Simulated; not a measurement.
# interstitial Si in SiO2: molecular dynamics

Aim: see whether the interstitial stays in its void or moves on. The start is relaxed first. Runs: 140 steps of 1.5 fs under a Langevin thermostat at 900 K; 210 steps of 1 fs at constant energy, with velocities drawn for 1260 K. The host cell (P4_2/mnm) has 24 atoms; the extra atom is the last.

Program: an electronic-structure code. Level of theory: DFT PBE, plane waves, PAW, scalar-relativistic, no spin polarisation. These are calculated values, not measurements.

**1. The structure to begin with**

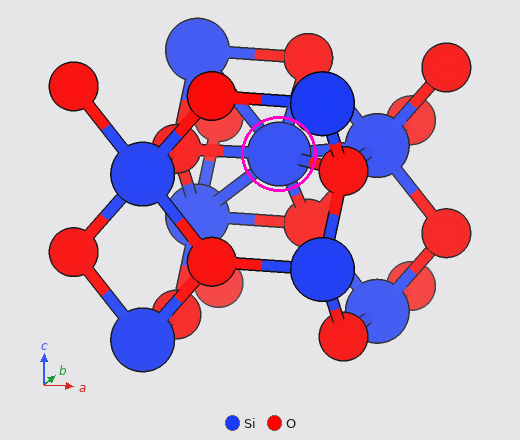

Start, viewed from a free direction; silicon blue, oxygen red. Each atom of the cell is drawn once, at one copy chosen for all pictures, so bonds across the cell's faces may be missing. Ringed: Si25.

The coordinates stand in the first input below.

**2. Preparing the start**

input.yaml reads:

```yaml
accuracy: low
crystal:
  lattice:
    - [-4.152, -4.152, 0.0]
    - [4.152, -4.152, 0.0]
    - [0.0, 0.0, 5.318]
  atoms:
    - { symbol: Si, position: [0.5, 0.5, 0.0] }
    - { symbol: Si, position: [0.0, 0.5, 0.25] }
    - { symbol: O, position: [0.192, 0.5, 0.0] }
    - { symbol: O, position: [0.0, 0.192, 0.25] }
    - { symbol: O, position: [0.808, 0.5, 0.0] }
    - { symbol: O, position: [0.0, 0.808, 0.25] }
    - { symbol: Si, position: [0.5, 0.5, 0.5] }
    - { symbol: Si, position: [0.0, 0.5, 0.75] }
    - { symbol: O, position: [0.192, 0.5, 0.5] }
    - { symbol: O, position: [0.0, 0.192, 0.75] }
    - { symbol: O, position: [0.808, 0.5, 0.5] }
    - { symbol: O, position: [0.0, 0.808, 0.75] }
    - { symbol: Si, position: [0.0, 0.0, 0.0] }
    - { symbol: Si, position: [0.5, 0.0, 0.25] }
    - { symbol: O, position: [0.692, 0.0, 0.0] }
    - { symbol: O, position: [0.5, 0.692, 0.25] }
    - { symbol: O, position: [0.308, 0.0, 0.0] }
    - { symbol: O, position: [0.5, 0.308, 0.25] }
    - { symbol: Si, position: [0.0, 0.0, 0.5] }
    - { symbol: Si, position: [0.5, 0.0, 0.75] }
    - { symbol: O, position: [0.692, 0.0, 0.5] }
    - { symbol: O, position: [0.5, 0.692, 0.75] }
    - { symbol: O, position: [0.308, 0.0, 0.5] }
    - { symbol: O, position: [0.5, 0.308, 0.75] }
    - { symbol: Si, position: [0.2705563, 0.8576321, 0.742346] }
basis:
  ecutwfc: 420.0
kpoints:
  mp_grid: { grid: [2, 2, 2] }
hamiltonian:
  xc: pbe
  pseudopotentials: { kind: paw, paw: { folder: soft_1 } }
scf:
  occupations: { method: fermi_dirac, width: 0.02 }
  lower_state_search: "off"
relax:
  f_tol: 0.08
  max_steps: 25
  adjacent_minimum: "off"
output:
  write_density: true
  write_potential: true
  elf: true
  volumetric_format: npy
```

Started as:

```bash
$ dft run input.yaml --threads 1 --pin off --max-ram 3072MiB --backend cpu --events-out ev --progress --plain --runs-dir out
```

What it wrote, shortened:

```text
Warning: RAYON_NUM_THREADS=1 ignored (pool sized by the plan → 1); use --threads N
[...]
Pseudopotentials: kind: paw
Pseudopotential: Si, paw, valence charge 4, recommended cutoff 420 eV (normal), <dir>
Pseudopotential: O, paw, valence charge 6, recommended cutoff 420 eV (normal), <dir>
Functional definition: PBE
[...]
Crystal: 25 atoms, lattice volume = 183.355 Å³
Basis set: ecut = 420 eV, 3613 PW (Γ), exchange–correlation on 80×80×72 points (8 copies of the dense FFT grid, shifted against one another)
Bands: 91, of which v1, the nominal top of the filled ones, is band 66 counted from 1 (65 counted from 0)
Symmetry: 1 space group operations
Space group: P1 (ITA 1), of the structure as read, at distance tolerance 5.7e-5 Å
k-points: 8
[...]
relax step   7: F+E_penalty+E_count = -14808.03447381 eV  Δ(F+E_penalty+E_count) = -1.538e-1 eV  max|allowed force component| = 2.104e0 eV/Å  Δτ_max = 0.2000 Å  (6 SCF iters, dr2 threshold 1.00e-4 eV, accepted)
[...]
relax step  10: F+E_penalty+E_count = -14808.36091700 eV  Δ(F+E_penalty+E_count) = -8.632e-2 eV  max|allowed force component| = 3.513e-1 eV/Å  Δτ_max = 0.0681 Å  (5 SCF iters, dr2 threshold 8.01e-5 eV, accepted)
[...]
relax step  11: F+E_penalty+E_count = -14808.33092716 eV  Δ(F+E_penalty+E_count) = +2.999e-2 eV  max|allowed force component| = 6.470e-1 eV/Å  Δτ_max = 0.1054 Å  (5 SCF iters, dr2 threshold 3.27e-5 eV, rejected (line search))
[...]
relax step  12: F+E_penalty+E_count = -14808.37365134 eV  Δ(F+E_penalty+E_count) = -1.273e-2 eV  max|allowed force component| = 1.798e-1 eV/Å  Δτ_max = 0.0466 Å  (7 SCF iters, accepted)
```

**3. The log goes on: start relaxed**

The log, continued:

```text
preconditioner: auto → Resta (q_TF=auto, 2.583 Å⁻¹)  ε∞=3.9  [insulator: Δε(μ)=2.512 eV  Ē_g=18.570 eV  σ=0.020 eV  W_gap=1.00  n_scr=48 (ndim 8)  ℏωp=31.5 eV  f_vac=0.000  D(μ)=0.00/eV (n_scr^D=0)  ε∞_Penn≈3.9]
relax step  13: F+E_penalty+E_count = -14808.38052528 eV  Δ(F+E_penalty+E_count) = -6.874e-3 eV  max|allowed force component| = 8.730e-2 eV/Å  Δτ_max = 0.0218 Å  (4 SCF iters, dr2 threshold 8.47e-6 eV, accepted)
preconditioner: auto → Resta (q_TF=auto, 2.583 Å⁻¹)  ε∞=3.9  [insulator: Δε(μ)=2.500 eV  Ē_g=18.560 eV  σ=0.020 eV  W_gap=1.00  n_scr=48 (ndim 8)  ℏωp=31.5 eV  f_vac=0.000  D(μ)=0.00/eV (n_scr^D=0)  ε∞_Penn≈3.9]
relax step  14: F+E_penalty+E_count = -14808.38056276 eV  Δ(F+E_penalty+E_count) = -3.747e-5 eV  max|allowed force component| = 9.443e-2 eV/Å  Δτ_max = 0.0087 Å  (6 SCF iters, accepted)
preconditioner: auto → Resta (q_TF=auto, 2.583 Å⁻¹)  ε∞=3.9  [insulator: Δε(μ)=2.510 eV  Ē_g=18.564 eV  σ=0.020 eV  W_gap=1.00  n_scr=48 (ndim 8)  ℏωp=31.5 eV  f_vac=0.000  D(μ)=0.00/eV (n_scr^D=0)  ε∞_Penn≈3.9]
relax step  15: F+E_penalty+E_count = -14808.38122788 eV  Δ(F+E_penalty+E_count) = -6.651e-4 eV  max|allowed force component| = 1.886e-2 eV/Å  Δτ_max = 0.0044 Å  (6 SCF iters, accepted)
NSCF: frozen V_eff on 8 k-points
the band table was solved once a step of the walk had ended and its energy, with any forces and stress, was formed, with the checks that follow a solve (4200 applications of the Hamiltonian). They found nothing against the state; the energy, forces and stress were not computed again (output.eigenvalues in the input reference)
Free energy (F): -14808.381228 eV
Harris-Foulkes:  -14808.381228 eV  (|F-HF|=5.31e-9)
Internal energy: -14808.381228 eV  (E = F + TS)
E sigma→0 (E₀):  -14808.381228 eV
Fermi energy:    16.122812 eV
--- Per-component energies (eV) ---
  E_band       = 434.560118
  E_kinetic    = 3262.578898
  E_local      = -4766.015744  (includes V_loc(G=0)·N_el)
  E_nonlocal   = 1042.132124
  E_hartree    = 1795.869698
  E_xc         = -1698.762504
  E_vxc        = -1954.843956  (∫ρ·V_xc dr)
  E_paw        = -7233.851209  (= ΣΔE_a)
  E_vpaw       = -741.043403  (= ΣTr[D̂ρ^β])
  E_aug_tail   = 0.013210  (compensation charges beyond the density's cutoff)
  E_ewald      = -7210.345702
  E_smearing   = -0.000000  (= −TS)
  E_closure    = -0.000000  (closes the sum)
  Σ components = -14808.381228   (vs F -14808.381228, Δ=0.00e0)
--- Forces (eV/Å), atoms counted from 1 ---
[...]
  atom   1  Si    -0.00305429     0.00591887     0.00701275
  atom   2  Si    -0.01147571    -0.00433963    -0.00099006
  atom   3  O      0.00083981    -0.00189387     0.01300342
  atom   4  O      0.00580120    -0.01701042    -0.00029004
  atom   5  O     -0.00124367    -0.00462651    -0.00120889
  atom   6  O     -0.01419079     0.01348092    -0.00136484
  atom   7  Si    -0.00561679     0.00709761    -0.00912565
  atom   8  Si    -0.00790524    -0.00734359     0.00147831
  atom   9  O      0.00002412    -0.00426051    -0.01352241
  atom  10  O      0.00054715     0.00239036    -0.00049446
  atom  11  O     -0.00127254    -0.00329841     0.00109923
  atom  12  O      0.00240063    -0.01218497     0.00198129
  atom  13  Si    -0.01145234    -0.00743828    -0.00415969
  atom  14  Si    -0.00007062     0.01492337    -0.00210055
  atom  15  O      0.00662209     0.00733446     0.00140663
  atom  16  O      0.00344143     0.00116395    -0.00086883
  atom  17  O      0.00369478    -0.00068315     0.00341343
  atom  18  O      0.01852836     0.00383633     0.00106632
  atom  19  Si    -0.00979999    -0.00967661     0.00562860
  atom  20  Si     0.00591425    -0.00838816     0.00410022
  atom  21  O      0.00697565     0.01187734    -0.00450819
  atom  22  O     -0.00410232     0.01885840    -0.00126846
  atom  23  O     -0.00046051     0.00109770    -0.00243650
  atom  24  O      0.00268146     0.00233400    -0.00062765
  atom  25  Si     0.01318316    -0.00917259     0.00278037
  max |Σ_I F_I| component: 9.28e-6 eV/Å
--- Band table (eV; the first three rows and the last of 8) ---
  k-point 0: bands = ["-11.5191", "-9.9816", "-9.2115", "-8.9694", "-8.7146", "-8.5763", "-8.0713", "-7.7229", "-7.6620", "-7.5440", "-7.3082", "-7.1635", "-6.9787", "-6.6373", "-6.2740", "-6.2395", "0.4490", "0.5995", "0.7303", "1.8720", "1.9335", "2.2521", "3.0426", "3.6441", "3.8328", "3.9627", "4.6120", "4.6283", "4.7293", "4.9560", "5.2339", "5.4737", "5.5248", "5.6887", "5.8748", "5.9700", "6.6029", "6.7720", "6.9090", "7.0685", "7.2405", "7.2784", "7.5273", "7.6134", "7.7020", "7.8800", "8.1955", "8.2199", "8.4416", "8.5933", "8.8518", "8.9160", "8.9888", "9.0851", "9.2466", "9.4945", "9.5140", "9.9447", "10.0485", "10.1226", "10.3680", "10.8602", "11.0409", "11.6549", "13.6529", "14.0132", "17.8636", "17.9076", "18.5153", "18.7148", "19.3824", "19.6979", "19.8008", "19.9054", "20.1305", "20.6944", "21.0653", "21.7894", "22.0987", "22.1565", "22.4165", "22.7831", "22.8534", "23.1261", "23.2856", "24.1646", "24.1695", "24.5034", "24.8769", "24.9473", "25.2017"]
  k-point 1: bands = ["-10.7604", "-10.6442", "-9.5719", "-8.9809", "-8.8542", "-8.3504", "-8.2076", "-8.0332", "-7.6170", "-7.4605", "-6.9760", "-6.9522", "-6.8680", "-6.6955", "-6.6515", "-6.3339", "0.1497", "1.3051", "1.8919", "2.1744", "2.5263", "2.6845", "3.2672", "3.6353", "4.2310", "4.4507", "4.5010", "4.8620", "4.9996", "5.0289", "5.2501", "5.3039", "5.3915", "5.4788", "5.7684", "5.9643", "6.1252", "6.2358", "6.3313", "6.5147", "6.6852", "6.7776", "6.8916", "6.9730", "7.0984", "7.2099", "7.5394", "7.6147", "7.6452", "8.1269", "9.0103", "9.0880", "9.1818", "9.4218", "9.7981", "9.8038", "9.8726", "9.9848", "10.1315", "10.4191", "10.4482", "10.7555", "10.8602", "11.2409", "14.0941", "14.3855", "18.4300", "18.4618", "19.1931", "19.5203", "20.1789", "20.2762", "20.3277", "20.6510", "20.8541", "20.9880", "21.9490", "22.1780", "22.3658", "22.6446", "22.9251", "23.2728", "23.3002", "23.5006", "23.9427", "24.2093", "24.2479", "24.3685", "24.8503", "24.9760", "25.1213"]
  k-point 2: bands = ["-11.1696", "-10.5970", "-9.0875", "-8.8242", "-8.7262", "-8.5335", "-8.1733", "-8.0098", "-7.6826", "-7.5699", "-7.2630", "-7.1515", "-6.6919", "-6.5706", "-6.2915", "-6.2453", "0.9229", "1.2415", "1.3219", "1.5456", "1.7858", "2.1433", "2.6627", "3.5446", "3.6857", "3.7649", "4.1154", "4.2497", "4.2747", "4.7034", "4.8425", "5.1384", "5.7075", "6.0347", "6.1073", "6.2373", "6.3166", "6.6034", "6.9100", "7.2020", "7.3659", "7.5206", "7.7697", "7.8033", "7.8248", "7.9987", "8.0516", "8.5131", "8.5703", "8.7652", "8.9037", "9.1691", "9.2068", "9.3025", "9.3392", "9.5428", "9.6616", "9.7280", "9.8562", "9.9284", "10.0792", "10.4186", "10.8521", "11.2002", "13.9607", "14.5560", "17.5570", "18.5652", "18.7720", "19.1037", "19.2178", "19.6542", "19.9906", "20.4017", "20.5470", "20.6772", "21.3715", "21.4859", "21.8492", "21.9384", "22.4784", "22.8202", "23.1077", "23.1784", "23.2766", "23.5039", "24.0386", "24.1068", "24.2138", "24.2968", "25.0263"]
  k-point 7: bands = ["-10.0753", "-10.0653", "-9.9666", "-9.6786", "-9.1868", "-8.8606", "-8.8289", "-8.4610", "-7.2575", "-7.2293", "-6.8860", "-6.8597", "-6.5169", "-6.4138", "-6.3010", "-6.1397", "1.5446", "2.3585", "2.4214", "2.4899", "2.5312", "2.7786", "2.8262", "2.9661", "3.2983", "3.3867", "3.5522", "3.7123", "3.9398", "4.2068", "4.2902", "4.4745", "5.5618", "5.6325", "5.7188", "6.0891", "6.2350", "6.3029", "6.5096", "6.5197", "7.3075", "7.5605", "7.8215", "7.9047", "7.9721", "8.0445", "8.1836", "8.3275", "8.3564", "8.4277", "8.6442", "8.8445", "8.8476", "8.9560", "8.9727", "9.4565", "9.7977", "10.0092", "10.2793", "10.3122", "10.4538", "10.5416", "10.7044", "10.9326", "14.2777", "14.8236", "18.3185", "18.8746", "19.7842", "19.8693", "20.7168", "20.7868", "21.0738", "21.3935", "21.4195", "21.5241", "21.8710", "22.0242", "22.2051", "22.4760", "22.5105", "22.9153", "22.9254", "23.0763", "23.0967", "23.2137", "23.7827", "23.8435", "24.0475", "24.3406", "24.3977"]
--- Relaxed structure (15 steps of the walk, 14 accepted, 0 SCFs on fresh bases) ---
  F+E_penalty+E_count = -14808.38122788 eV   max|allowed force component| = 1.886e-2 eV/Å
  atoms:
    - { symbol: Si, position: [0.5184202255399601, 0.4762967318557367, 0.0056875912965780795] }
    - { symbol: Si, position: [0.009048533494192212, 0.5058717870003505, 0.2497035985136566] }
    - { symbol: O, position: [0.21247755298375212, 0.47686279762513106, 0.012380394508313046] }
    - { symbol: O, position: [-0.012476281249600263, 0.2098412700390198, 0.24959098628014512] }
    - { symbol: O, position: [0.8184593950010385, 0.5046269787583625, 0.00015872166741328592] }
    - { symbol: O, position: [-0.018646040320994928, 0.8040496757912293, 0.2497527612909507] }
    - { symbol: Si, position: [0.5184053248707831, 0.4762611016893206, 0.4938439747082375] }
    - { symbol: Si, position: [0.030182147402541354, 0.5224839464959162, 0.7496774155016205] }
    - { symbol: O, position: [0.2124663349794125, 0.47665864969602945, 0.4870414764614536] }
    - { symbol: O, position: [-0.00914406383436879, 0.21036184123913954, 0.7497299438125745] }
    - { symbol: O, position: [0.818459481062247, 0.5045483297030009, 0.49927346498139474] }
    - { symbol: O, position: [-0.11482119964516235, 0.8571489380136822, 0.7496277623488452] }
    - { symbol: Si, position: [-0.0238410276462086, 0.018234515779259018, 0.013649017356500837] }
    - { symbol: Si, position: [0.4718074382733076, -0.008984601542198406, 0.2497042060832766] }
    - { symbol: O, position: [0.6864315845012465, 0.020617987271943805, 0.04357749081999761] }
    - { symbol: O, position: [0.5039208410681695, 0.6900288931162741, 0.24985225025851227] }
    - { symbol: O, position: [0.2638949987643852, -0.0019954076369421703, 0.02546303812563389] }
    - { symbol: O, position: [0.501390864175991, 0.2973115669551161, 0.2496804769153632] }
    - { symbol: Si, position: [-0.023832767141803775, 0.018292886070380238, 0.4856586498687864] }
    - { symbol: Si, position: [0.6112430638887354, 0.017241284778504395, 0.7496294353329689] }
    - { symbol: O, position: [0.6865208740443172, 0.020919624679821447, 0.45574959469341236] }
    - { symbol: O, position: [0.5173475636445606, 0.6402056800871294, 0.7498044399274476] }
    - { symbol: O, position: [0.2638593508604058, -0.0016112915748775214, 0.47380728872368244] }
    - { symbol: O, position: [0.5237811789239332, 0.2854931327380402, 0.749769035584005] }
    - { symbol: Si, position: [0.3052009263591589, 0.8368657813706293, 0.7495329849392293] }
```

Run time: 2.4 min. Hardware: 1 thread of Arm Neoverse V1, shared host; peak memory 0.46 GiB.

Step by step:

| step | energy from step 1 (eV/cell) | largest force component (eV/Å) |
| --- | --- | --- |
| 1 | 0.0000 | 39.4854 |
| 2 | -7.9550 | 16.6514 |
| 3 | -14.1003 | 8.6101 |
| 4 | -16.2509 | 2.3266 |
| 5 | -17.1748 | 1.6704 |
| 6 | -17.4654 | 1.4794 |
| 7 | -17.6192 | 2.1038 |
| 8 | -17.8001 | 0.8723 |
| 9 | -17.8594 | 0.6825 |
| 10 | -17.9457 | 0.3513 |
| 11x | -17.9157 | 0.6470 |
| 12 | -17.9584 | 0.1798 |
| 13 | -17.9653 | 0.0873 |
| 14 | -17.9653 | 0.0944 |
| 15 | -17.9660 | 0.0189 |

Step 1 is the start. 1 step was tried and not accepted (11; marked x where the table lists them).

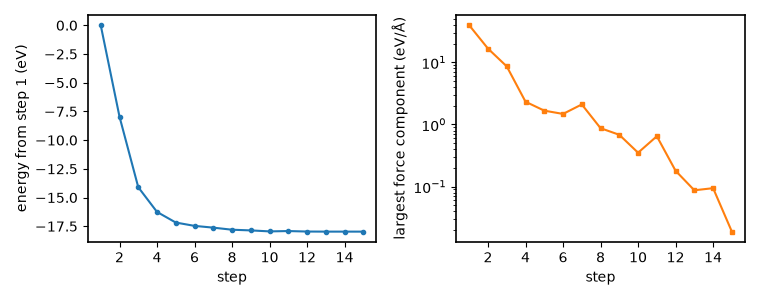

How energy and force went from step to step.

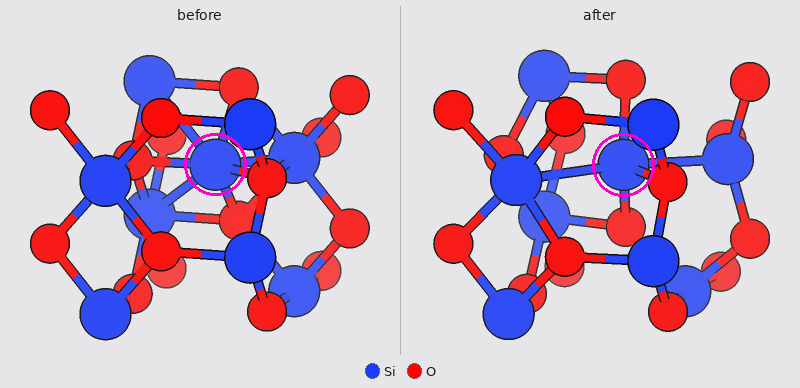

The structure before (left) and after (right), drawn at the same scale. Each atom of the cell is drawn once, at one copy chosen for all pictures, so bonds across the cell's faces may be missing.

Largest move: O12, 0.73 Å.

**4. Run 1**

140 steps of 1.5 fs under a Langevin thermostat at 900 K, from the relaxed start.

input.yaml reads:

```yaml
accuracy: low
crystal:
  lattice:
    - [-4.152, -4.152, 0.0]
    - [4.152, -4.152, 0.0]
    - [0.0, 0.0, 5.318]
  atoms:
    - { symbol: Si, position: [0.51842023, 0.47629673, 0.00568759] }
    - { symbol: Si, position: [0.00904853, 0.50587179, 0.2497036] }
    - { symbol: O, position: [0.21247755, 0.4768628, 0.01238039] }
    - { symbol: O, position: [-0.01247628, 0.20984127, 0.24959099] }
    - { symbol: O, position: [0.8184594, 0.50462698, 0.00015872] }
    - { symbol: O, position: [-0.01864604, 0.80404968, 0.24975276] }
    - { symbol: Si, position: [0.51840532, 0.4762611, 0.49384397] }
    - { symbol: Si, position: [0.03018215, 0.52248395, 0.74967742] }
    - { symbol: O, position: [0.21246633, 0.47665865, 0.48704148] }
    - { symbol: O, position: [-0.00914406, 0.21036184, 0.74972994] }
    - { symbol: O, position: [0.81845948, 0.50454833, 0.49927346] }
    - { symbol: O, position: [-0.1148212, 0.85714894, 0.74962776] }
    - { symbol: Si, position: [-0.02384103, 0.01823452, 0.01364902] }
    - { symbol: Si, position: [0.47180744, -0.0089846, 0.24970421] }
    - { symbol: O, position: [0.68643158, 0.02061799, 0.04357749] }
    - { symbol: O, position: [0.50392084, 0.69002889, 0.24985225] }
    - { symbol: O, position: [0.263895, -0.00199541, 0.02546304] }
    - { symbol: O, position: [0.50139086, 0.29731157, 0.24968048] }
    - { symbol: Si, position: [-0.02383277, 0.01829289, 0.48565865] }
    - { symbol: Si, position: [0.61124306, 0.01724128, 0.74962944] }
    - { symbol: O, position: [0.68652087, 0.02091962, 0.45574959] }
    - { symbol: O, position: [0.51734756, 0.64020568, 0.74980444] }
    - { symbol: O, position: [0.26385935, -0.00161129, 0.47380729] }
    - { symbol: O, position: [0.52378118, 0.28549313, 0.74976904] }
    - { symbol: Si, position: [0.30520093, 0.83686578, 0.74953298] }
basis:
  ecutwfc: 420.0
kpoints:
  mp_grid: { grid: [2, 2, 2] }
hamiltonian:
  xc: pbe
  pseudopotentials: { kind: paw, paw: { folder: soft_1 } }
scf:
  occupations: { method: fermi_dirac, width: 0.02 }
  lower_state_search: "off"
md:
  timestep: 1.5
  n_steps: 140
  ensemble: nvt_langevin
  temperature: 900.0
  initial_velocities: maxwell_boltzmann
  seed: 739048
  friction: 0.05
```

Started as:

```bash
$ dft run input.yaml --threads 1 --pin off --max-ram 3072MiB --backend cpu --events-out ev --progress --plain --runs-dir out
```

What it wrote, shortened:

```text
Warning: md: disabling space-group detection — thermal motion breaks the input geometry's symmetry, so no spatial operation reduces the k-mesh or symmetrises the density; time reversal is kept, so that k and −k are solved as one point where they differ and the mesh holds both, and exact [...]
Warning: RAYON_NUM_THREADS=1 ignored (pool sized by the plan → 1); use --threads N
[...]
Pseudopotentials: kind: paw
Pseudopotential: Si, paw, valence charge 4, recommended cutoff 420 eV (normal), <dir>
Pseudopotential: O, paw, valence charge 6, recommended cutoff 420 eV (normal), <dir>
Functional definition: PBE
[...]
md step     2: t =     3.00 fs  T =   814.5 K  F+E_penalty+E_count = -14807.96613688 eV  E_kin = 2.632034 eV  (8 SCF iters)
[...]
md step     4: t =     6.00 fs  T =   468.4 K  F+E_penalty+E_count = -14807.15282537 eV  E_kin = 1.513758 eV  (8 SCF iters)
[...]
md step     6: t =     9.00 fs  T =   485.1 K  F+E_penalty+E_count = -14806.62893375 eV  E_kin = 1.567461 eV  (7 SCF iters)
[...]
md step     8: t =    12.00 fs  T =   675.4 K  F+E_penalty+E_count = -14806.65309781 eV  E_kin = 2.182561 eV  (7 SCF iters)
md step     9: t =    13.50 fs  T =   729.9 K  F+E_penalty+E_count = -14806.67963032 eV  E_kin = 2.358538 eV  (7 SCF iters)
```

(Part 1 of 3 ends here.)
